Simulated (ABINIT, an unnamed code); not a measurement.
# K2LiAlH6 (Fm-3m): G0W0 with ABINIT, start to end, part 2 of 3

Aim: the G0W0 gap of K2LiAlH6 (Fm-3m) on LDA, step by step.

ABINIT 10.8.3.22 (patched build); LDA and many-body steps on it, plane waves. Known limits of the many-body steps: not at the basis limit; coarse k mesh.

So far. Step 2 (Ground state): The gap is indirect, with the least direct gap 0.57 eV higher.

## 3. Bands along the symmetry lines

Level of this step: DFT, LDA, plane waves, norm-conserving pseudopotentials (ABINIT).

Levels along a band path, at the cheap level, show where the edges lie and whether the meshes to come will hold them.

Contents of run.abi:

```
acell 3*1.0 Angstrom
rprim 
  -0.000000000000 3.880349530400 3.880349530400
  3.880349530400 0.000000000000 3.880349530400
  3.880349530400 3.880349530400 0.000000000000
ntypat 4
znucl 19 3 13 1
natom 10
typat 1 1 2 3 4 4 4 4 4 4
xred 
  0.750000000000 0.750000000000 0.750000000000
  0.250000000000 0.250000000000 0.250000000000
  0.500000000000 0.500000000000 0.500000000000
  0.000000000000 -0.000000000000 -0.000000000000
  0.772107360000 0.227892640000 0.227892640000
  0.772107360000 0.227892640000 0.772107360000
  0.227892640000 0.772107360000 0.772107360000
  0.227892640000 0.772107360000 0.227892640000
  0.227892640000 0.227892640000 0.772107360000
  0.772107360000 0.772107360000 0.227892640000
pp_dirpath "pseudos"
pseudos "K.upf, Li.upf, Al.upf, H.upf"
ecut 33
iscf -2
irdden 1
kptopt 0
nkpt 26
kpt 
  0.00000000 0.00000000 0.00000000
  0.12500000 0.00000000 0.12500000
  0.25000000 0.00000000 0.25000000
  0.37500000 0.00000000 0.37500000
  0.50000000 0.00000000 0.50000000
  0.53125000 0.06250000 0.53125000
  0.56250000 0.12500000 0.56250000
  0.59375000 0.18750000 0.59375000
  0.62500000 0.25000000 0.62500000
  0.37500000 0.37500000 0.75000000
  0.28125000 0.28125000 0.56250000
  0.18750000 0.18750000 0.37500000
  0.09375000 0.09375000 0.18750000
  0.00000000 0.00000000 0.00000000
  0.12500000 0.12500000 0.12500000
  0.25000000 0.25000000 0.25000000
  0.37500000 0.37500000 0.37500000
  0.50000000 0.50000000 0.50000000
  0.50000000 0.43750000 0.56250000
  0.50000000 0.37500000 0.62500000
  0.50000000 0.31250000 0.68750000
  0.50000000 0.25000000 0.75000000
  0.50000000 0.18750000 0.68750000
  0.50000000 0.12500000 0.62500000
  0.50000000 0.06250000 0.56250000
  0.50000000 0.00000000 0.50000000
istwfk *1
nband 22
nbdbuf 2
tolwfr 1e-08
nstep 40
prtwf 0
prtvol 0
indata_prefix "in"
outdata_prefix "out"
tmpdata_prefix "tmp"
```

The run is started by

```console
abinit run.abi > log
```

Numbers of over 12 decimals in the logs are rounded to 6 here.

Log:

```text
.Version 10.8.3.22 of ABINIT. v10.8.2 released Aug 2026.

 Symmetries : space group Fm -3 m (#225); Bravais cF (face-center cubic)
[... echo of the input left out ...]
== DATASET  1 ==================================================================
-   mpi_nproc: 1, omp_nthreads: -1 (-1 if OMP is not activated)

--- !DatasetInfo
iteration_state: {dtset: 1, }
dimensions: {natom: 10, nkpt: 26, mband: 22, nsppol: 1, nspinor: 1, nspden: 1, mpw: 7171, }
cutoff_energies: {ecut:  33.0, pawecutdg:  -1.0, }
electrons: {nelect:   3.00000000E+01, charge:   0.00000000E+00, occopt:   1.00000000E+00, tsmear:   1.00000000E-02, }

 Real(R)+Recip(G) space primitive vectors, cartesian coordinates (Bohr,Bohr^-1):
 R(1)=  0.0000000  7.3327979  7.3327979  G(1)= -0.0681868  0.0681868  0.0681868
 R(2)=  7.3327979  0.0000000  7.3327979  G(2)=  0.0681868 -0.0681868  0.0681868
 R(3)=  7.3327979  7.3327979  0.0000000  G(3)=  0.0681868  0.0681868 -0.0681868
 Unit cell volume ucvol=  7.8856798E+02 bohr^3
 Angles (23,13,12)=  6.00000000E+01  6.00000000E+01  6.00000000E+01 degrees

 getcut: wavevector=  0.0000  0.0000  0.0000  ngfft=  54  54  54
         ecut(hartree)=     33.000   => boxcut(ratio)=   2.01435

--- Pseudopotential description ------------------------------------------------
- K Generated using ONCVPSP code by D. R. Hamann
- 19.00000   9.00000  180309                  znucl, zion, pspdat
12 -1012 2 -1 2170                            pspcod,pspxc,lmax,lloc,mmax
     nproj     2     2     2
  pspatm : epsatm=    8.21740868
         --- l  ekb(1:nproj) -->
             0   10.940065    0.829722
             1    4.437415    0.568178
             2   -3.386874   -1.066382
 pspatm: atomic psp has been read  and splines computed

- Li Generated using ONCVPSP code by D. R. Hamann
-  3.00000   3.00000  180309                  znucl, zion, pspdat
12 -1012 1 -1 1944                            pspcod,pspxc,lmax,lloc,mmax
     nproj     2     2     0
  pspatm : epsatm=    2.61415252
         --- l  ekb(1:nproj) -->
[...]
pspatm: atomic psp has been read  and splines computed

- Al Generated using ONCVPSP code by D. R. Hamann
- 13.00000   3.00000  180309                  znucl, zion, pspdat
12 -1012 2 -1 1854                            pspcod,pspxc,lmax,lloc,mmax
     nproj     2     2     2
  pspatm : epsatm=    0.57439143
         --- l  ekb(1:nproj) -->
[...]
pspatm: atomic psp has been read  and splines computed

- H Generated using ONCVPSP code by D. R. Hamann
-  1.00000   1.00000  180309                  znucl, zion, pspdat
12 -1012 1 -1 1180                            pspcod,pspxc,lmax,lloc,mmax
     nproj     2     1     0
  pspatm : epsatm=    0.35439867
         --- l  ekb(1:nproj) -->
[...]
1   -0.275071
 pspatm: atomic psp has been read  and splines computed

[...]
Non-SCF case, kpt   26 (  0.50000  0.00000  0.50000), residuals and eigenvalues=
[...]
--- !ResultsGS
iteration_state: {dtset: 1, }
comment   : Summary of ground state results
lattice_vectors:
- [ -0.0000000,   7.3327979,   7.3327979, ]
- [  7.3327979,   0.0000000,   7.3327979, ]
- [  7.3327979,   7.3327979,   0.0000000, ]
lattice_lengths: [  10.37014,   10.37014,   10.37014, ]
lattice_angles: [ 60.000,  60.000,  60.000, ] # degrees, (23, 13, 12)
lattice_volume:   7.8856798E+02
convergence: {deltae:  0.000E+00, res2:  0.000E+00, residm:  9.967E-09, diffor:  0.000E+00, }
etotal    :  -7.28856105E+01
entropy   :   0.00000000E+00
fermie    :   8.08655080E-02
cartesian_stress_tensor: null
pressure_GPa: null
xred      :
- [  7.5000E-01,   7.5000E-01,   7.5000E-01,  K]
- [  2.5000E-01,   2.5000E-01,   2.5000E-01,  K]
- [  5.0000E-01,   5.0000E-01,   5.0000E-01, Li]
- [  0.0000E+00,   0.0000E+00,   0.0000E+00, Al]
- [  7.7211E-01,   2.2789E-01,   2.2789E-01,  H]
- [  7.7211E-01,   2.2789E-01,   7.7211E-01,  H]
- [  2.2789E-01,   7.7211E-01,   7.7211E-01,  H]
- [  2.2789E-01,   7.7211E-01,   2.2789E-01,  H]
- [  2.2789E-01,   2.2789E-01,   7.7211E-01,  H]
- [  7.7211E-01,   7.7211E-01,   2.2789E-01,  H]
cartesian_forces: null
force_length_stats: {min: null, max: null, mean: null, }

 Integrated electronic density in atomic spheres:
 ------------------------------------------------
 Atom  Sphere_radius  Integrated_density
[...]
================================================================================

 ----iterations are completed or convergence reached----

 Mean square residual over all n,k,spin=   61.568E-10; max=  99.673E-10
 reduced coordinates (array xred) for   10 atoms
[...]
0.227892640000      0.227892640000      0.772107360000
       0.772107360000      0.772107360000      0.227892640000

 cartesian coordinates (angstrom) at end:
[...]
9      3.880350     3.880350     1.768606
   10      3.880350     3.880350     5.992093
 length scales=  1.889726125908  1.889726125908  1.889726125908 bohr
              =  1.000000000000  1.000000000000  1.000000000000 angstroms
 prteigrs : about to open file out_EIG
 Eigenvalues (hartree) for nkpt=  26  k points:
 kpt#   1, nband= 22, wtk=  1.00000, kpt=  0.0000  0.0000  0.0000 (reduced coord)
[...]
kpt#   2, nband= 22, wtk=  1.00000, kpt=  0.1250  0.0000  0.1250 (reduced coord)
[...]
kpt#   3, nband= 22, wtk=  1.00000, kpt=  0.2500  0.0000  0.2500 (reduced coord)
[...]
kpt#  25, nband= 22, wtk=  1.00000, kpt=  0.5000  0.0625  0.5625 (reduced coord)
[...]
0.25614    0.25795    0.28235    0.30096    0.31658    0.32449
 kpt#  26, nband= 22, wtk=  1.00000, kpt=  0.5000  0.0000  0.5000 (reduced coord)
  -1.54991   -0.97863   -0.97793   -0.39190   -0.38810   -0.38810   -0.37685   -0.37685
  -0.37581   -0.13534   -0.05051   -0.01700   -0.01700   -0.00075    0.08087    0.20465
   0.25459    0.25459    0.28333    0.31459    0.31816    0.32307

== END DATASET(S) ==============================================================
================================================================================

 -outvars: echo values of variables after computation  --------
            nband          22
             nkpt          26
          spgroup         225
 [... the other variables as echoed above ...]

 Calculation completed.
```

This step gave:

```
gap                        : 2.154 eV
k of the valence top       : 0.5, 0, 0.5
k of the conduction bottom : 0, 0, 0
least direct gap           : 2.726 eV
```

The gap is 2.154 eV, as in the run before at this level.

Electronic bands along the path, in eV, zero at the top of the highest filled band:

```
    point  band 12  band 13  band 14  band 15  band 16  band 17  band 18  band 19
        Γ    -2.94    -2.94    -0.57    -0.57     2.15     5.14     5.14     5.14
        X    -2.66    -2.66    -2.22     0.00     3.37     4.73     4.73     5.51
        U    -3.14    -2.54    -1.73    -0.57     3.86     4.69     5.27     5.44
jump to K    -3.14    -2.54    -1.73    -0.57     3.86     4.69     5.27     5.44
        Γ    -2.94    -2.94    -0.57    -0.57     2.15     5.14     5.14     5.14
        L    -2.41    -2.41    -1.19    -1.19     2.95     3.96     5.85     5.85
        W    -3.15    -2.90    -1.42    -0.80     4.42     4.42     5.36     5.36
        X    -2.66    -2.66    -2.22     0.00     3.37     4.73     4.73     5.51
```

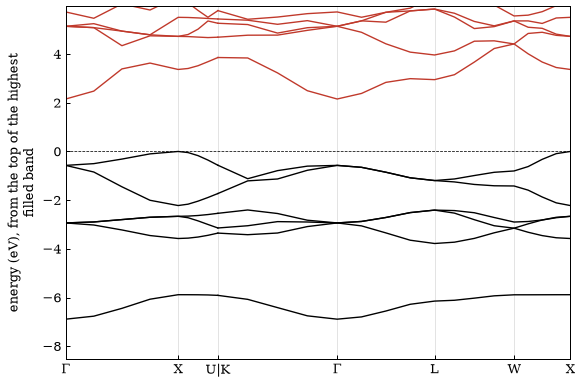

Electronic bands along the path; lines of filled and empty bands in two colours.

## 4. Empty states on the mesh, 2×2×2 mesh, 224 bands

The sums over transitions need many empty states on a uniform mesh; this step solves for them.

Contents of run.abi:

```
acell 3*1.0 Angstrom
rprim 
  -0.000000000000 3.880349530400 3.880349530400
  3.880349530400 0.000000000000 3.880349530400
  3.880349530400 3.880349530400 0.000000000000
ntypat 4
znucl 19 3 13 1
natom 10
typat 1 1 2 3 4 4 4 4 4 4
xred 
  0.750000000000 0.750000000000 0.750000000000
  0.250000000000 0.250000000000 0.250000000000
  0.500000000000 0.500000000000 0.500000000000
  0.000000000000 -0.000000000000 -0.000000000000
  0.772107360000 0.227892640000 0.227892640000
  0.772107360000 0.227892640000 0.772107360000
  0.227892640000 0.772107360000 0.772107360000
  0.227892640000 0.772107360000 0.227892640000
  0.227892640000 0.227892640000 0.772107360000
  0.772107360000 0.772107360000 0.227892640000
pp_dirpath "pseudos"
pseudos "K.upf, Li.upf, Al.upf, H.upf"
ecut 33
ngkpt 2 2 2
nshiftk 1
shiftk 0 0 0
kptopt 1
chksymbreak 0
iscf -2
irdden 1
istwfk *1
nband 224
nbdbuf 20
tolwfr 1e-09
nstep 60
prtvol 0
indata_prefix "in"
outdata_prefix "out"
tmpdata_prefix "tmp"
```

The run is started by

```console
abinit run.abi > log
```

Log:

```text
.Version 10.8.3.22 of ABINIT. v10.8.2 released Aug 2026.

 Symmetries : space group Fm -3 m (#225); Bravais cF (face-center cubic)
[... echo of the input left out ...]
== DATASET  1 ==================================================================
-   mpi_nproc: 1, omp_nthreads: -1 (-1 if OMP is not activated)

--- !DatasetInfo
iteration_state: {dtset: 1, }
dimensions: {natom: 10, nkpt: 3, mband: 224, nsppol: 1, nspinor: 1, nspden: 1, mpw: 7144, }
cutoff_energies: {ecut:  33.0, pawecutdg:  -1.0, }
electrons: {nelect:   3.00000000E+01, charge:   0.00000000E+00, occopt:   1.00000000E+00, tsmear:   1.00000000E-02, }

 Real(R)+Recip(G) space primitive vectors, cartesian coordinates (Bohr,Bohr^-1):
 R(1)=  0.0000000  7.3327979  7.3327979  G(1)= -0.0681868  0.0681868  0.0681868
 R(2)=  7.3327979  0.0000000  7.3327979  G(2)=  0.0681868 -0.0681868  0.0681868
 R(3)=  7.3327979  7.3327979  0.0000000  G(3)=  0.0681868  0.0681868 -0.0681868
 Unit cell volume ucvol=  7.8856798E+02 bohr^3
 Angles (23,13,12)=  6.00000000E+01  6.00000000E+01  6.00000000E+01 degrees

 getcut: wavevector=  0.0000  0.0000  0.0000  ngfft=  54  54  54
         ecut(hartree)=     33.000   => boxcut(ratio)=   2.01435

--- Pseudopotential description ------------------------------------------------
- K Generated using ONCVPSP code by D. R. Hamann
- 19.00000   9.00000  180309                  znucl, zion, pspdat
12 -1012 2 -1 2170                            pspcod,pspxc,lmax,lloc,mmax
     nproj     2     2     2
  pspatm : epsatm=    8.21740868
         --- l  ekb(1:nproj) -->
             0   10.940065    0.829722
             1    4.437415    0.568178
             2   -3.386874   -1.066382
 pspatm: atomic psp has been read  and splines computed

- Li Generated using ONCVPSP code by D. R. Hamann
-  3.00000   3.00000  180309                  znucl, zion, pspdat
12 -1012 1 -1 1944                            pspcod,pspxc,lmax,lloc,mmax
     nproj     2     2     0
  pspatm : epsatm=    2.61415252
         --- l  ekb(1:nproj) -->
[...]
pspatm: atomic psp has been read  and splines computed

- Al Generated using ONCVPSP code by D. R. Hamann
- 13.00000   3.00000  180309                  znucl, zion, pspdat
12 -1012 2 -1 1854                            pspcod,pspxc,lmax,lloc,mmax
     nproj     2     2     2
  pspatm : epsatm=    0.57439143
         --- l  ekb(1:nproj) -->
[...]
pspatm: atomic psp has been read  and splines computed

- H Generated using ONCVPSP code by D. R. Hamann
-  1.00000   1.00000  180309                  znucl, zion, pspdat
12 -1012 1 -1 1180                            pspcod,pspxc,lmax,lloc,mmax
     nproj     2     1     0
  pspatm : epsatm=    0.35439867
         --- l  ekb(1:nproj) -->
[...]
1   -0.275071
 pspatm: atomic psp has been read  and splines computed

[...]
-1.5499E+00 -9.7939E-01 -9.7726E-01 -3.8517E-01 -3.8517E-01 -3.8517E-01
 -3.7803E-01 -3.7803E-01 -3.7803E-01 -1.7227E-01 -2.6998E-02 -2.6998E-02
 -2.6998E-02  5.9855E-02  5.9855E-02  1.6004E-01  2.6981E-01  2.6981E-01
[...]
2.9023E+00  2.9023E+00  2.9023E+00  2.9184E+00  2.9184E+00  2.9184E+00
  2.9318E+00  2.9318E+00  2.9375E+00  2.9375E+00  2.9375E+00  2.9562E+00
  2.9841E+00  2.9908E+00
 prteigrs : prtvol=0 or 1, do not print more k-points.

--- !ResultsGS
iteration_state: {dtset: 1, }
comment   : Summary of ground state results
lattice_vectors:
- [ -0.0000000,   7.3327979,   7.3327979, ]
- [  7.3327979,   0.0000000,   7.3327979, ]
- [  7.3327979,   7.3327979,   0.0000000, ]
lattice_lengths: [  10.37014,   10.37014,   10.37014, ]
lattice_angles: [ 60.000,  60.000,  60.000, ] # degrees, (23, 13, 12)
lattice_volume:   7.8856798E+02
convergence: {deltae:  0.000E+00, res2:  0.000E+00, residm:  9.960E-10, diffor:  0.000E+00, }
etotal    :  -7.28856105E+01
entropy   :   0.00000000E+00
fermie    :   8.08655080E-02
cartesian_stress_tensor: null
pressure_GPa: null
xred      :
- [  7.5000E-01,   7.5000E-01,   7.5000E-01,  K]
- [  2.5000E-01,   2.5000E-01,   2.5000E-01,  K]
- [  5.0000E-01,   5.0000E-01,   5.0000E-01, Li]
- [  0.0000E+00,   0.0000E+00,   0.0000E+00, Al]
- [  7.7211E-01,   2.2789E-01,   2.2789E-01,  H]
- [  7.7211E-01,   2.2789E-01,   7.7211E-01,  H]
- [  2.2789E-01,   7.7211E-01,   7.7211E-01,  H]
- [  2.2789E-01,   7.7211E-01,   2.2789E-01,  H]
- [  2.2789E-01,   2.2789E-01,   7.7211E-01,  H]
- [  7.7211E-01,   7.7211E-01,   2.2789E-01,  H]
cartesian_forces: null
force_length_stats: {min: null, max: null, mean: null, }

 Integrated electronic density in atomic spheres:
 ------------------------------------------------
 Atom  Sphere_radius  Integrated_density
[...]
================================================================================

 ----iterations are completed or convergence reached----

 Mean square residual over all n,k,spin=   48.448E-11; max=  99.605E-11
 reduced coordinates (array xred) for   10 atoms
[...]
0.227892640000      0.227892640000      0.772107360000
       0.772107360000      0.772107360000      0.227892640000

 cartesian coordinates (angstrom) at end:
    1      5.820524     5.820524     5.820524
    2      1.940175     1.940175     1.940175
    3      3.880350     3.880350     3.880350
[...]
9      3.880350     3.880350     1.768606
   10      3.880350     3.880350     5.992093
 length scales=  1.889726125908  1.889726125908  1.889726125908 bohr
              =  1.000000000000  1.000000000000  1.000000000000 angstroms
 prteigrs : about to open file out_EIG
 Eigenvalues (hartree) for nkpt=   3  k points:
 kpt#   1, nband=224, wtk=  0.12500, kpt=  0.0000  0.0000  0.0000 (reduced coord)
[...]
2.89365    2.89365    2.90233    2.90233    2.90233    2.91843    2.91843    2.91844
   2.93176    2.93178    2.93750    2.93751    2.93751    2.95621    2.98406    2.99078
 prteigrs : prtvol=0 or 1, do not print more k-points.

== END DATASET(S) ==============================================================
================================================================================

 -outvars: echo values of variables after computation  --------
            nband         224
             nkpt           3
          spgroup         225
 [... the other variables as echoed above ...]

 Calculation completed.
```

Numbers from this step:

| Quantity | Value |
| --- | --- |
| gap | 2.154 eV |
| k of the valence top | 0.5, 0.5, 0 |
| k of the conduction bottom | 0, 0, 0 |
| least direct gap | 2.726 eV |
| k points computed | 3 |
| lowest point of the top converged band, above the valence top | 70.7784 eV |

On this mesh the gap is 2.154 eV.

## 5. Screening, 2×2×2 mesh, 204 bands, screening to 176.9 eV

The RPA dielectric matrix is built and inverted for each q.

This step: RPA screening on LDA, plane waves, norm-conserving pseudopotentials.

run.abi: that of step 4 with these lines changed.

```diff
@@ -28,10 +28,11 @@
 chksymbreak 0
-iscf -2
-irdden 1
 istwfk *1
-nband 224
-nbdbuf 20
-tolwfr 1e-09
-nstep 60
-prtvol 0
+occopt 1
+irdwfk 1
+optdriver 3
+nband 204
+ecuteps 6.5
+inclvkb 2
+awtr 1
+symchi 1
 indata_prefix "in"
```

The run is started by

```console
abinit run.abi > log
```

Log:

```text
.Version 10.8.3.22 of ABINIT. v10.8.2 released Aug 2026.

 Symmetries : space group Fm -3 m (#225); Bravais cF (face-center cubic)
[... echo of the input left out ...]
== DATASET  1 ==================================================================
-   mpi_nproc: 1, omp_nthreads: -1 (-1 if OMP is not activated)

--- !DatasetInfo
iteration_state: {dtset: 1, }
dimensions: {natom: 10, nkpt: 3, mband: 204, nsppol: 1, nspinor: 1, nspden: 1, mpw: 7144, }
cutoff_energies: {ecut:  33.0, pawecutdg:  -1.0, }
electrons: {nelect:   3.00000000E+01, charge:   0.00000000E+00, occopt:   1.00000000E+00, tsmear:   1.00000000E-02, }

 SCREENING: Calculation of the susceptibility and dielectric matrices

 Based on a program developped by R.W. Godby, V. Olevano, G. Onida, and L. Reining.
 Incorporated in ABINIT by V. Olevano, G.-M. Rignanese, and M. Torrent.
.Using double precision arithmetic ; gwpc =  8

[... cell and pseudopotentials left out ...]
--------------------------------------------------------------------------------

 ==== K-mesh for the wavefunctions ====
 Number of points in the irreducible wedge :     3
[... list of points left out ...]
 Together with 48 symmetry operations and time-reversal symmetry
 yields     8 points in the full Brillouin Zone.

 ==== Q-mesh for the screening function ====
 Number of points in the irreducible wedge :     3
[... list of points left out ...]
 Together with 48 symmetry operations and time-reversal symmetry
 yields     8 points in the full Brillouin Zone.

 setmesh: FFT mesh size selected  =    40x   40x   40
          total number of points  =        64000

 vcoul_init : cutoff-mode = AUXILIARY_FUNCTION
 q-points for optical limit:   1
     1)      0.000010    0.000020    0.000030

- screening: taking advantage of time-reversal symmetry
- Maximum band index for partially occupied states nbvw = 15
- Remaining bands to be divided among processors   nbcw = 189
- Number of bands treated by each node ~189

 Number of electrons calculated from density =   30.0000; Expected =   30.0000
 average of density, n =  0.038044
 r_s =    1.8445
 omega_plasma =   18.8147 [eV]

 calculating chi0 at frequencies [eV] :
  1    0.000000E+00    0.000000E+00
  2    0.000000E+00    1.881467E+01

--------------------------------------------------------------------------------
  q-point number  1        q = ( 0.000000, 0.000000, 0.000000) [r.l.u.]
--------------------------------------------------------------------------------
[... chi0 elements left out ...]
 For q-point:  0.000010 0.000020 0.000030
  dielectric constant =   4.2479
  dielectric constant without local fields =   4.8287

  Average fulfillment of the sum rule on Im[epsilon] for q-point    1 :     76.23  [%]
[... wings left out ...]
  q-point number  2        q = ( 0.500000, 0.000000, 0.000000) [r.l.u.]
--------------------------------------------------------------------------------
[... chi0 elements left out ...]
  Average fulfillment of the sum rule on Im[epsilon] for q-point    2 :     79.10  [%]

 [... 1 further q-points ...]
```

This step gave:

```
ε∞ with local fields, on this mesh, along the program's q direction : 4.248
the same without local fields                                       : 4.829
plasma frequency                                                    : 18.81 eV
plane waves in the screening matrix                                 : 609
```

Local fields lower ε∞ by 12 %. On a Γ-centred mesh this coarse the value itself is usually too large, while a short band sum pulls it down.

(Part 2 of 3 ends here.)

[Paths, hosts, dates, memory and timing lines, banners, echoed tables and standing remarks are left out of the program output.]

[Logs are printed without paths, hosts, clocks, repeated set-up lines and the standing remarks that a program may print on its own settings, such as how far it seeks lower states.]

[Runs of the session that timed out or met a known fault of the program may be left out.]

[Hosts, paths, dates, database ids (printed as entryN), source tags and the programs' standing remarks are cut or masked in the printed files.]

[G0W0 gaps are taken among the corrected bands and points alone; a level outside them can change the order at an edge.]

[Where the unnamed code stands beside ABINIT at settings called matched, ABINIT's density can come from a denser mesh and the files from another edition; pairs whose starting gaps differed by over 0.03 eV were left out, so agreement reads better than it is.]
